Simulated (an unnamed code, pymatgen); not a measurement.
# The cell of AlN by three functionals, against the measured one

AlN in the hexagonal space group P6₃mc, with a = 3.081 Å and c = 5.031 Å, as measured (doi:10.1039/C5TC00475F). The cell and the atoms were relaxed at zero pressure with three functionals in the unnamed code.

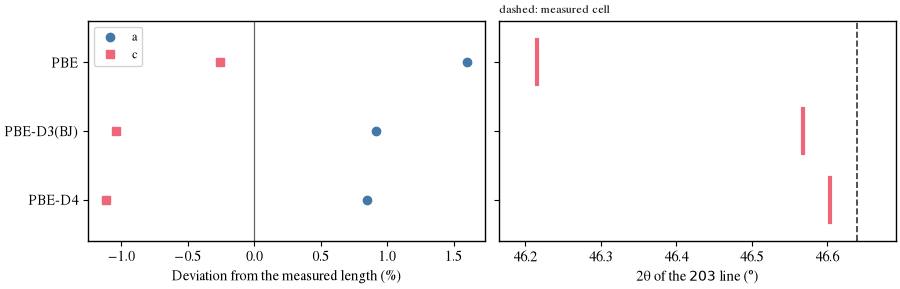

The volume deviates by +0.6 % with PBE-D4, the smallest cell, to +3.0 % with PBE, the largest. The dispersion correction in PBE-D4 makes the cell's volume 2.3 % smaller than with PBE alone. Measured against experiment, every functional gives a smaller c/a, by 1.8 % or more. That can be an error that they share or lie with the measured cell, its temperature for one. In a powder pattern that matters: with X-rays of 0.8266 Å the (203) line stands at 46.64° for the measured cell and between 46.22° and 46.60° for the computed ones. The computed cells leave out thermal expansion and zero-point motion, which usually make a real cell slightly larger; the temperature of the measurement isn't recorded.

| functional | a (Å) | c (Å) | volume (%) |
| --- | --- | --- | --- |
| measured | 3.081 | 5.031 |  |
| PBE-D4 | 3.107 | 4.975 | +0.6 |
| PBE-D3(BJ) | 3.109 | 4.979 | +0.8 |
| PBE | 3.130 | 5.018 | +3.0 |

What the underlying runs cost (AlN), all on 3 threads of Intel Xeon at 2.80GHz (Skylake/Cascade Lake), shared host:

| program | run | level | atoms | k-mesh | cutoff | wall time |
| --- | --- | --- | --- | --- | --- | --- |
| pymatgen | X-ray powder pattern | – | – | – | – | 2 s |
| unnamed code | cell relaxation | PBE | 4 | 10×10×5 | 420 eV | 12 s |
| unnamed code | cell relaxation | PBE-D3(BJ) | 4 | 10×10×5 | 420 eV | 9.2 s |
| unnamed code | cell relaxation | PBE-D4 | 4 | 10×10×5 | 420 eV | 15 s |
